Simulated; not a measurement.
# TaGa3 (001): surface energy and levels, part 2 of 2

Aim: for TaGa3, compute energy, relaxation and work function or band edges of the (001) face.

DFT PBE, scalar-relativistic, plane waves, PAW.

**5. Relaxing the (001) slab**

Input file input.yaml:

```yaml
crystal:
  lattice:
    - [3.8293949929, 0.0, 0.0]
    - [0.0, 3.8293949929, 0.0]
    - [0.0, 0.0, 23.7555782816]
  atoms:
    - { symbol: Ta, position: [0.5, 0.5, 0.31571532] }
    - { symbol: Ga, position: [0.0, 0.0, 0.31571532] }
    - { symbol: Ga, position: [0.0, 0.5, 0.40785766] }
    - { symbol: Ga, position: [0.5, 0.0, 0.40785766] }
    - { symbol: Ta, position: [0.0, 0.0, 0.5] }
    - { symbol: Ga, position: [0.5, 0.5, 0.5] }
    - { symbol: Ga, position: [0.5, 0.0, 0.59214234] }
    - { symbol: Ga, position: [0.0, 0.5, 0.59214234] }
    - { symbol: Ta, position: [0.5, 0.5, 0.68428468] }
    - { symbol: Ga, position: [0.0, 0.0, 0.68428468] }
basis:
  ecutwfc: 420
kpoints:
  mp_grid: { grid: [9, 9, 1] }
hamiltonian:
  xc: pbe
scf:
  occupations: { method: gaussian, width: 0.1 }
output:
  forces: true
  eigenvalues: true
relax:
  adjacent_minimum: "off"
  f_tol: 0.02
  max_steps: 60
efield:
  axis: 3
  dipole_correction: true
```

What it wrote:

```text
Warning: RAYON_NUM_THREADS=1 ignored (pool sized by the plan → 1); use --threads N
[... 9 set-up lines as earlier in the session ...]
Crystal: 10 atoms, lattice volume = 348.358 Å³
Basis set: ecut = 420 eV, 6799 PW (Γ), exchange–correlation on 54×54×320 points (8 copies of the dense FFT grid, shifted against one another)
Bands: 78, of which v1, the nominal top of the filled ones, is band 65 counted from 1 (64 counted from 0)
[... 1 set-up line as earlier in the session ...]
k-points: 15 of 81
[... 8 set-up lines as earlier in the session ...]
SCF iter   1: F=—  HF=-56276.040406 eV  |F-HF|=—  |Δ(HF+E_count)|=         —  Δρ=4.16e-3  dr2=5.85e-1  ethr=1.77e-3  p=-0.000 e·Å  D=-8.36e-15 V/Å  ΔV_dip=0.00 eV  dr2_dipole=3.28e-7  V_vac-E_F(+/−)=4.55/4.55 eV  ⟨swp⟩=6.9  Hψ=4770  notcnv=0
efield: sawtooth ramp at fractional position 0.9500 (placed from the atoms, in the widest stretch of the axis that holds none; the zero of the levels goes with the place), width 0.1000; the density the first Hamiltonian is built on has a dipole p = -0.000 e·Å; the dipole correction subtracts the counter field D = -8.36e-15 V/Å, which shifts the + side's vacuum level by +0.00 eV against the − side's; the planar-averaged density in the ramp window peaks in size at 1.0e-4 e/Å³
preconditioner: auto → LDOS  [metal: Δε(μ)=0.019 eV  Ē_g=13.104 eV  σ=0.100 eV  W_gap=0.11  n_scr=68 (ndim 8)  ℏωp=20.5 eV  f_vac=0.470  D(μ)=6.35/eV (n_scr^D=32)  β→1.0]
SCF iter   2: F=—  HF=-56276.013754 eV  |F-HF|=—  |Δ(HF+E_count)|=   2.67e-2  Δρ=1.05e-3  dr2=4.92e-3  ethr=4.50e-4  p=0.000 e·Å  D=8.74e-6 V/Å  ΔV_dip=-0.00 eV  dr2_dipole=2.15e-7  V_vac-E_F(+/−)=4.49/4.49 eV  ⟨swp⟩=1.9  Hψ=1434  notcnv=0  defer=35
SCF iter   3: F=—  HF=-56276.013402 eV  |F-HF|=—  |Δ(HF+E_count)|=   3.52e-4  Δρ=3.03e-4  dr2=7.79e-4  ethr=3.78e-6  p=0.000 e·Å  D=2.97e-6 V/Å  ΔV_dip=-0.00 eV  dr2_dipole=2.98e-9  V_vac-E_F(+/−)=4.48/4.48 eV  ⟨swp⟩=3.0  Hψ=2175  notcnv=0  defer=35
SCF iter   4: F=—  HF=-56276.013339 eV  |F-HF|=—  |Δ(HF+E_count)|=   6.32e-5  Δρ=1.37e-4  dr2=6.81e-5  ethr=5.99e-7  p=0.000 e·Å  D=1.47e-6 V/Å  ΔV_dip=-0.00 eV  dr2_dipole=2.37e-10  V_vac-E_F(+/−)=4.47/4.47 eV  ⟨swp⟩=2.1  Hψ=1906  notcnv=0  defer=35
SCF iter   5: F=—  HF=-56276.013325 eV  |F-HF|=—  |Δ(HF+E_count)|=   1.36e-5  Δρ=6.57e-5  dr2=1.59e-5  ethr=5.24e-8  p=0.000 e·Å  D=1.31e-6 V/Å  ΔV_dip=-0.00 eV  dr2_dipole=1.79e-12  V_vac-E_F(+/−)=4.46/4.46 eV  ⟨swp⟩=2.9  Hψ=2416  notcnv=0  defer=35
SCF iter   6: F=-56276.013319 eV  HF=-56276.013318 eV  |F-HF|=7.15e-7  |Δ(HF+E_count)|=   7.37e-6  Δρ=1.38e-5  dr2=1.22e-6  ethr=7.69e-9  p=0.000 e·Å  D=8.67e-7 V/Å  ΔV_dip=-0.00 eV  dr2_dipole=8.00e-12  V_vac-E_F(+/−)=4.46/4.46 eV  ⟨swp⟩=14.4  Hψ=6225  notcnv=0
SCF 1 converged in 6 iterations: F = -56276.013319 eV  dr2 = 1.22e-6
relax step   1: F+E_penalty+E_count = -56276.01331869 eV  Δ(F+E_penalty+E_count) = +0.000e0 eV  max|allowed force component| = 1.778e0 eV/Å  Δτ_max = 0.0000 Å  (6 SCF iters, dr2 threshold 1.00e-5 eV, accepted)
Initial density: handed on by an earlier stage of this run
Initial wavefunctions: those handed on with the density
iter 1 solved again at ethr=4.59e-4 eV; its pass at ethr=3.10e-3 eV (dr2=5.97e-1 eV) is discarded
SCF iter   1: F=—  HF=-56276.834015 eV  |F-HF|=—  |Δ(HF+E_count)|=         —  Δρ=8.43e-3  dr2=6.05e-1  ethr=4.59e-4  p=0.000 e·Å  D=8.67e-7 V/Å  ΔV_dip=-0.00 eV  dr2_dipole=1.09e-12  V_vac-E_F(+/−)=4.57/4.57 eV  ⟨swp⟩=1.5  Hψ=4102  notcnv=0  defer=79
efield: sawtooth ramp at fractional position 0.9500 (handed on by an earlier solve), width 0.1000; the density the first Hamiltonian is built on has a dipole p = 0.000 e·Å; the dipole correction subtracts the counter field D = 8.67e-7 V/Å, which shifts the + side's vacuum level by -0.00 eV against the − side's; the planar-averaged density in the ramp window peaks in size at 2.2e-5 e/Å³
preconditioner: auto → LDOS  [metal: Δε(μ)=0.077 eV  Ē_g=13.210 eV  σ=0.100 eV  W_gap=0.42  n_scr=68 (ndim 8)  ℏωp=20.5 eV  f_vac=0.478  D(μ)=3.70/eV (n_scr^D=10)  β→1.0]
SCF iter   2: F=—  HF=-56276.831628 eV  |F-HF|=—  |Δ(HF+E_count)|=   2.39e-3  Δρ=5.32e-3  dr2=5.23e-1  ethr=4.59e-4  p=0.000 e·Å  D=1.14e-6 V/Å  ΔV_dip=-0.00 eV  dr2_dipole=9.46e-11  V_vac-E_F(+/−)=4.12/4.12 eV  ⟨swp⟩=3.0  Hψ=2283  notcnv=0  defer=79
SCF iter   3: F=—  HF=-56276.740414 eV  |F-HF|=—  |Δ(HF+E_count)|=   9.12e-2  Δρ=1.03e-3  dr2=7.75e-3  ethr=4.03e-4  p=0.000 e·Å  D=1.42e-7 V/Å  ΔV_dip=-0.00 eV  dr2_dipole=1.48e-9  V_vac-E_F(+/−)=4.36/4.36 eV  ⟨swp⟩=2.0  Hψ=1633  notcnv=0  defer=80
SCF iter   4: F=—  HF=-56276.740593 eV  |F-HF|=—  |Δ(HF+E_count)|=   1.80e-4  Δρ=3.14e-4  dr2=8.85e-4  ethr=5.96e-6  p=0.000 e·Å  D=4.09e-7 V/Å  ΔV_dip=-0.00 eV  dr2_dipole=1.17e-9  V_vac-E_F(+/−)=4.35/4.35 eV  ⟨swp⟩=2.9  Hψ=2171  notcnv=0  defer=80
SCF iter   5: F=—  HF=-56276.740916 eV  |F-HF|=—  |Δ(HF+E_count)|=   3.22e-4  Δρ=2.39e-4  dr2=2.12e-4  ethr=6.81e-7  p=-0.000 e·Å  D=-2.96e-7 V/Å  ΔV_dip=0.00 eV  dr2_dipole=6.28e-13  V_vac-E_F(+/−)=4.36/4.36 eV  ⟨swp⟩=2.0  Hψ=1886  notcnv=0  defer=80
SCF iter   6: F=-56276.740825 eV  HF=-56276.740838 eV  |F-HF|=1.32e-5  |Δ(HF+E_count)|=   7.73e-5  Δρ=5.13e-5  dr2=2.51e-5  ethr=7.69e-8  p=-0.000 e·Å  D=-8.31e-8 V/Å  ΔV_dip=0.00 eV  dr2_dipole=2.88e-12  V_vac-E_F(+/−)=4.36/4.36 eV  ⟨swp⟩=13.4  Hψ=6626  notcnv=0
SCF 2 converged in 6 iterations: F = -56276.740825 eV  dr2 = 2.51e-5
relax step   2: F+E_penalty+E_count = -56276.74082519 eV  Δ(F+E_penalty+E_count) = -7.275e-1 eV  max|allowed force component| = 6.217e-1 eV/Å  Δτ_max = 0.1950 Å  (6 SCF iters, dr2 threshold 1.00e-4 eV, accepted)
SCF iter   1: F=—  HF=-56276.954262 eV  |F-HF|=—  |Δ(HF+E_count)|=         —  Δρ=5.40e-3  dr2=2.64e-1  ethr=2.98e-3  p=-0.000 e·Å  D=-8.31e-8 V/Å  ΔV_dip=0.00 eV  dr2_dipole=1.07e-10  V_vac-E_F(+/−)=4.33/4.33 eV  ⟨swp⟩=3.7  Hψ=2469  notcnv=0  defer=30
efield: sawtooth ramp at fractional position 0.9500 (handed on by an earlier solve), width 0.1000; the density the first Hamiltonian is built on has a dipole p = -0.000 e·Å; the dipole correction subtracts the counter field D = -8.31e-8 V/Å, which shifts the + side's vacuum level by +0.00 eV against the − side's; the planar-averaged density in the ramp window peaks in size at 1.4e-5 e/Å³
preconditioner: auto → LDOS  [metal: Δε(μ)=0.059 eV  Ē_g=13.051 eV  σ=0.100 eV  W_gap=0.31  n_scr=68 (ndim 8)  ℏωp=20.5 eV  f_vac=0.462  D(μ)=3.04/eV (n_scr^D=8)  β→1.0]
SCF iter   2: F=—  HF=-56276.960617 eV  |F-HF|=—  |Δ(HF+E_count)|=   6.36e-3  Δρ=3.03e-3  dr2=2.01e-1  ethr=2.03e-4  p=0.000 e·Å  D=3.69e-7 V/Å  ΔV_dip=-0.00 eV  dr2_dipole=2.20e-12  V_vac-E_F(+/−)=4.56/4.56 eV  ⟨swp⟩=2.8  Hψ=2387  notcnv=0  defer=82
SCF iter   3: F=—  HF=-56276.929936 eV  |F-HF|=—  |Δ(HF+E_count)|=   3.07e-2  Δρ=7.32e-4  dr2=4.72e-3  ethr=1.55e-4  p=-0.000 e·Å  D=-3.13e-7 V/Å  ΔV_dip=0.00 eV  dr2_dipole=3.39e-12  V_vac-E_F(+/−)=4.37/4.37 eV  ⟨swp⟩=2.0  Hψ=2090  notcnv=0  defer=82
SCF iter   4: F=—  HF=-56276.928964 eV  |F-HF|=—  |Δ(HF+E_count)|=   9.73e-4  Δρ=2.15e-4  dr2=2.28e-4  ethr=3.63e-6  p=-0.000 e·Å  D=-7.19e-7 V/Å  ΔV_dip=0.00 eV  dr2_dipole=1.26e-10  V_vac-E_F(+/−)=4.37/4.37 eV  ⟨swp⟩=3.3  Hψ=2234  notcnv=0  defer=81
SCF iter   5: F=-56276.928914 eV  HF=-56276.928930 eV  |F-HF|=1.61e-5  |Δ(HF+E_count)|=   3.37e-5  Δρ=7.08e-5  dr2=1.89e-5  ethr=1.86e-8  p=0.000 e·Å  D=1.17e-7 V/Å  ΔV_dip=-0.00 eV  dr2_dipole=8.98e-12  V_vac-E_F(+/−)=4.37/4.37 eV  ⟨swp⟩=12.6  Hψ=7237  notcnv=0
SCF 3 converged in 5 iterations: F = -56276.928914 eV  dr2 = 1.89e-5
relax step   3: F+E_penalty+E_count = -56276.92891382 eV  Δ(F+E_penalty+E_count) = -1.881e-1 eV  max|allowed force component| = 1.545e-1 eV/Å  Δτ_max = 0.1979 Å  (5 SCF iters, dr2 threshold 2.42e-5 eV, accepted)
[... 13 lines left out ...]
relax step   4: F+E_penalty+E_count = -56276.94226988 eV  Δ(F+E_penalty+E_count) = -1.336e-2 eV  max|allowed force component| = 1.651e-2 eV/Å  Δτ_max = 0.0677 Å  (8 SCF iters, dr2 threshold 1.49e-6 eV, accepted)
iter 1 solved again at ethr=4.08e-12 eV; its pass at ethr=3.10e-3 eV (dr2=5.30e-9 eV) is discarded
SCF iter   1: F=—  HF=-56276.942287 eV  |F-HF|=—  |Δ(HF+E_count)|=         —  Δρ=1.08e-6  dr2=5.29e-9  ethr=4.08e-12  p=-0.000 e·Å  D=-1.06e-8 V/Å  ΔV_dip=0.00 eV  dr2_dipole=2.12e-14  V_vac-E_F(+/−)=4.35/4.35 eV  ⟨swp⟩=1.3  Hψ=2888  notcnv=0
efield: sawtooth ramp at fractional position 0.9500 (handed on by an earlier solve), width 0.1000; the density the first Hamiltonian is built on has a dipole p = -0.000 e·Å; the dipole correction subtracts the counter field D = -1.06e-8 V/Å, which shifts the + side's vacuum level by +0.00 eV against the − side's; the planar-averaged density in the ramp window peaks in size at 9.8e-6 e/Å³
preconditioner: auto → LDOS  [insulator: Δε(μ)=0.117 eV  Ē_g=13.021 eV  σ=0.100 eV  W_gap=0.53  n_scr=68 (ndim 8)  ℏωp=20.5 eV  f_vac=0.458  D(μ)=2.83/eV (n_scr^D=8)  ε∞_Penn≈3.5  β→1.0]
SCF iter   2: F=-56276.942270 eV  HF=-56276.942270 eV  |F-HF|=7.60e-9  |Δ(HF+E_count)|=   1.70e-5  Δρ=1.16e-6  dr2=3.26e-9  ethr=4.07e-12  p=-0.000 e·Å  D=-2.36e-8 V/Å  ΔV_dip=0.00 eV  dr2_dipole=3.45e-14  V_vac-E_F(+/−)=4.35/4.35 eV  ⟨swp⟩=4.7  Hψ=4072  notcnv=0
SCF 5 converged in 2 iterations: F = -56276.942270 eV  dr2 = 3.26e-9
relax step   5: F+E_penalty+E_count = -56276.94226987 eV  Δ(F+E_penalty+E_count) = +6.039e-10 eV  max|allowed force component| = 1.653e-2 eV/Å  Δτ_max = 0.0000 Å  (2 SCF iters, accepted)
SCF converged after 2 iterations
Free energy (F): -56276.942270 eV
Harris-Foulkes:  -56276.942270 eV  (|F-HF|=7.60e-9)
Internal energy: -56276.928124 eV  (E = F + TS)
E sigma→0 (E₀):  -56276.935197 eV
Entropy (-TS):   -0.014146 eV (-1.415 meV/atom)
Fermi energy:    4.482526 eV
Dipole field:    D = 0.000000 V/Å  (p = 0.000000 e·Å, saw-weighted, corrected)
Work function:   Φ+ = 4.3453 eV   Φ− = 4.3453 eV
Levels:          The Fermi level and band energies are counted from a zero that moves with the ramp; work functions are not
--- Per-component energies (eV) ---
  E_band       = -1580.119874
  E_kinetic    = 1900.106279
  E_local      = -127578.716775  (includes V_loc(G=0)·N_el)
  E_nonlocal   = 3003.553995
  E_hartree    = 62652.767251
  E_xc         = -1137.429571
  E_vxc        = -1015.598378  (∫ρ·V_xc dr)
  E_paw        = -39098.131854  (= ΣΔE_a)
  E_vpaw       = -3194.996880  (= ΣTr[D̂ρ^β])
  E_aug_tail   = -0.000423  (compensation charges beyond the density's cutoff)
  E_efield     = 0.000000  (sawtooth field / dipole correction)
  E_vefield    = 0.000000  (∫n·V_field dr)
  E_ewald      = 43980.922975
  E_smearing   = -0.014146  (= −TS)
  E_closure    = -0.000000  (closes the sum)
  Σ components = -56276.942270   (vs F -56276.942270, Δ=0.00e0)
--- Forces (eV/Å), atoms counted from 1 ---
  atom   1  Ta     0.00000000     0.00000000     0.00896703
  atom   2  Ga     0.00000000     0.00000000     0.00699987
  atom   3  Ga    -0.00000000     0.00000000    -0.01652399
  atom   4  Ga     0.00000000     0.00000000    -0.01652399
  atom   5  Ta     0.00000000     0.00000000     0.00000123
  atom   6  Ga    -0.00000000     0.00000000     0.00000084
  atom   7  Ga     0.00000000     0.00000000     0.01652519
  atom   8  Ga     0.00000000     0.00000000     0.01652519
  atom   9  Ta    -0.00000000     0.00000000    -0.00897301
  atom  10  Ga    -0.00000000     0.00000000    -0.00699849
  max |Σ_I F_I| component: 1.21e-7 eV/Å
--- Band table (eV; the first three rows and the last of 15) ---
  k-point 0: bands = ["-63.5481", "-63.5017", "-63.5017", "-30.0992", "-30.0992", "-30.0694", "-30.0694", "-29.9427", "-29.9292", "-29.9292", "-29.9291", "-29.9291", "-10.3394", "-10.3359", "-10.3137", "-10.2873", "-10.2873", "-10.2385", "-10.2319", "-10.2060", "-10.1780", "-10.1048", "-10.0855", "-10.0500", "-10.0500", "-9.9940", "-9.9940", "-9.8618", "-9.8618", "-9.8515", "-9.8515", "-9.8373", "-9.8194", "-9.7919", "-9.7915", "-9.7003", "-9.7002", "-9.6446", "-9.6446", "-9.6344", "-9.6344", "-9.6344", "-9.6344", "-9.6335", "-9.6335", "-9.5892", "-9.5890", "-6.4330", "-5.4418", "-3.7933", "-2.4957", "-1.0429", "1.8572", "2.2150", "2.5891", "2.8692", "2.9911", "2.9911", "3.2495", "3.2966", "3.2966", "4.0239", "4.0293", "5.2668", "5.2668", "5.4987", "5.7238", "5.7238", "5.8059", "5.9223", "5.9229", "6.8058", "6.8058", "7.1448", "7.1448", "7.4743", "7.8635", "8.2467"]
  k-point 1: bands = ["-63.5480", "-63.5016", "-63.5016", "-30.1048", "-30.0990", "-30.0689", "-30.0689", "-29.9422", "-29.9343", "-29.9343", "-29.9289", "-29.9289", "-10.3311", "-10.3202", "-10.3011", "-10.2848", "-10.2803", "-10.2319", "-10.2247", "-10.1905", "-10.1657", "-10.0934", "-10.0781", "-10.0446", "-10.0442", "-9.9947", "-9.9914", "-9.8705", "-9.8672", "-9.8610", "-9.8562", "-9.8415", "-9.8254", "-9.8012", "-9.8007", "-9.6978", "-9.6977", "-9.6693", "-9.6689", "-9.6370", "-9.6370", "-9.6368", "-9.6368", "-9.6269", "-9.6269", "-9.5851", "-9.5849", "-6.2917", "-5.3149", "-3.6368", "-2.3700", "-0.9434", "1.2328", "1.6212", "2.2712", "2.7067", "3.0902", "3.2324", "3.2360", "3.2866", "3.2876", "4.0481", "4.3686", "4.9323", "5.1222", "5.1500", "5.1901", "5.4594", "5.6077", "6.0688", "6.4243", "6.5078", "6.6072", "7.4526", "7.5472", "8.0011", "8.0065", "8.3384"]
  k-point 2: bands = ["-63.5477", "-63.5014", "-63.5014", "-30.1190", "-30.0985", "-30.0678", "-30.0677", "-29.9472", "-29.9472", "-29.9409", "-29.9282", "-29.9282", "-10.3115", "-10.2854", "-10.2777", "-10.2775", "-10.2400", "-10.2147", "-10.2024", "-10.1473", "-10.1302", "-10.0625", "-10.0566", "-10.0293", "-10.0274", "-9.9949", "-9.9839", "-9.8932", "-9.8858", "-9.8827", "-9.8695", "-9.8556", "-9.8441", "-9.8289", "-9.8281", "-9.7369", "-9.7354", "-9.6918", "-9.6915", "-9.6428", "-9.6428", "-9.6376", "-9.6375", "-9.6179", "-9.6179", "-9.5742", "-9.5742", "-5.8723", "-4.9379", "-3.1810", "-2.0067", "-0.7071", "-0.0755", "0.2880", "2.0824", "2.1986", "3.1053", "3.1290", "3.3526", "3.3814", "3.3898", "3.9897", "4.3379", "4.5046", "4.6806", "4.6808", "4.9535", "5.3404", "5.3907", "5.8416", "5.9585", "6.9961", "7.3251", "7.4577", "7.7548", "8.1864", "8.2620", "8.8052"]
  k-point 14: bands = ["-63.5465", "-63.5002", "-63.5002", "-30.1385", "-30.1382", "-30.0621", "-30.0621", "-29.9657", "-29.9657", "-29.9655", "-29.9655", "-29.9343", "-10.2898", "-10.2806", "-10.2704", "-10.2691", "-10.1699", "-10.1675", "-10.1568", "-10.1518", "-10.1383", "-10.0910", "-10.0755", "-10.0745", "-10.0675", "-9.9505", "-9.9463", "-9.9380", "-9.9338", "-9.8494", "-9.8433", "-9.8397", "-9.8361", "-9.8331", "-9.8212", "-9.8108", "-9.7996", "-9.6781", "-9.6780", "-9.6451", "-9.6443", "-9.6422", "-9.6413", "-9.6365", "-9.6364", "-9.5253", "-9.5253", "-2.7965", "-1.7443", "-1.7245", "-1.0968", "-1.0701", "-0.9489", "-0.8926", "0.5205", "1.0107", "1.6450", "2.0383", "2.2643", "2.3413", "2.6422", "2.8562", "3.3315", "3.4718", "3.4915", "3.5271", "5.6748", "6.0501", "6.2957", "6.5975", "6.6589", "6.6629", "7.0207", "7.0325", "7.0370", "7.0859", "7.9101", "7.9766"]
--- Relaxed structure (5 steps of the walk, 5 accepted, 0 SCFs on fresh bases) ---
  F+E_penalty+E_count = -56276.94226987 eV   max|allowed force component| = 1.653e-2 eV/Å
  atoms:
    - { symbol: Ta, position: [0.5, 0.5, 0.3181539496447229] }
    - { symbol: Ga, position: [-3.327021107922826e-35, 0.0, 0.2964351353471555] }
    - { symbol: Ga, position: [-3.327021107922827e-35, 0.5, 0.4048181205071637] }
    - { symbol: Ga, position: [0.5, 0.0, 0.4048181205071637] }
    - { symbol: Ta, position: [-1.4115527995527316e-35, 0.0, 0.49999999906123854] }
    - { symbol: Ga, position: [0.5, 0.5, 0.4999999873931523] }
    - { symbol: Ga, position: [0.5, 0.0, 0.5951818770509486] }
    - { symbol: Ga, position: [9.164779136970763e-36, 0.5, 0.5951818770509486] }
    - { symbol: Ta, position: [0.5, 0.5, 0.6818460733555509] }
    - { symbol: Ga, position: [3.116810739722211e-35, 0.0, 0.7035648600819555] }
```

Run time: 3.1 min. Hardware: 1 thread of an Arm CPU, shared host; peak memory 0.66 GiB.

Step by step:

| step | E - E(step 1) (eV/cell) | largest force component (eV/Å) |
| --- | --- | --- |
| 1 | 0.0000 | 1.7779 |
| 2 | -0.7275 | 0.6217 |
| 3 | -0.9156 | 0.1545 |
| 4 | -0.9290 | 0.0165 |
| 5 | -0.9290 | 0.0165 |

Step 1 is the start.

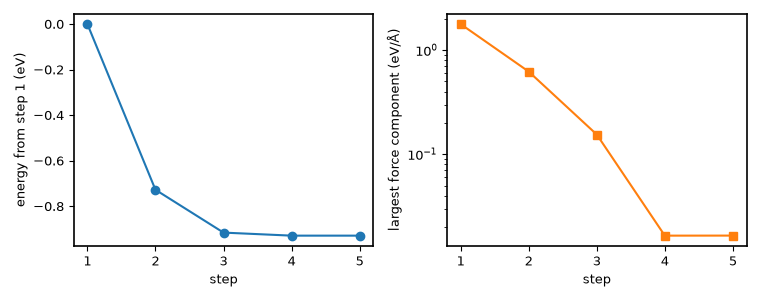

Energy and largest force along the relaxation.

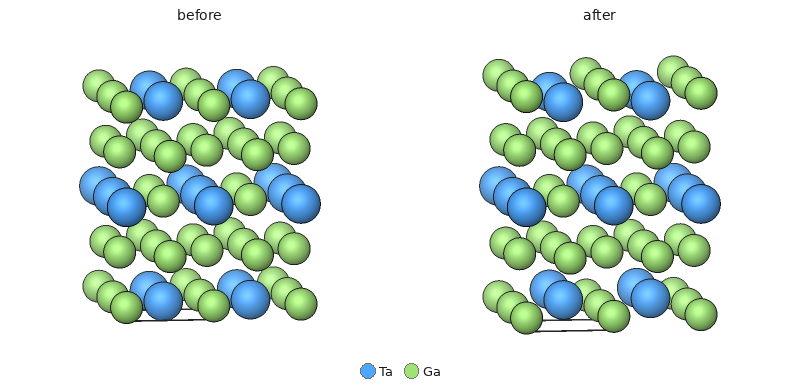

Before and after, at one scale.

This gives work function 4.35 eV.

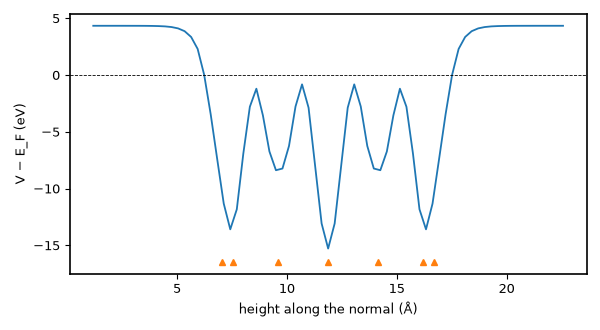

Plane-averaged electrostatic potential energy of an electron across the slab, counted from the Fermi level; triangles mark the atomic planes. The flat parts are the vacuum levels.

**6. Surface energy and levels of (001)**

|  | as cut | relaxed |
| --- | --- | --- |
| work function | 4.46 eV | 4.35 eV |
| dipole along +c (e·Å/cell) | 0.000 | 0.000 |

Spacings of the planes, from the bottom up:

| plane | atoms | spacing to the next, as cut (Å) | relaxed (Å) | change (%) | rumpling (Å) |
| --- | --- | --- | --- | --- | --- |
| 1 | TaGa | 2.189 | 2.317 | +5.8 | 0.516 |
| 2 | Ga2 | 2.189 | 2.261 | +3.3 | 0.000 |
| 3 | TaGa | 2.189 | 2.261 | +3.3 | 0.000 |
| 4 | Ga2 | 2.189 | 2.317 | +5.8 | 0.000 |
| 5 | TaGa |  |  |  | 0.516 |

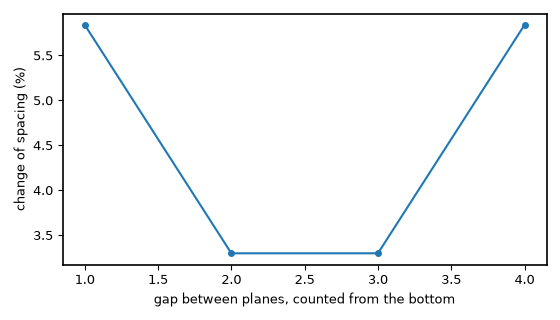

Change of each interlayer spacing on relaxation.

**7. Outcome**

The summary covers parts 1 to 2.

```
                                  quantity               value
          slab (001), cut with TaGa on top  not stoichiometric
work function, (001), cut with TaGa on top             4.35 eV
```

**Reading.** The outermost spacing of (001) expands by 5.8 %, and relaxation gains 0.511 J/m² a face. The top plane rumples by 0.52 Å. The slab's composition (Ta3Ga7) differs from the bulk's, so its surface energy depends on the chemical potentials and is not given. Inner planes relax by over 3 % too, so the slab is too thin to hold a bulk-like region. Spin-orbit coupling is left out for Ta.
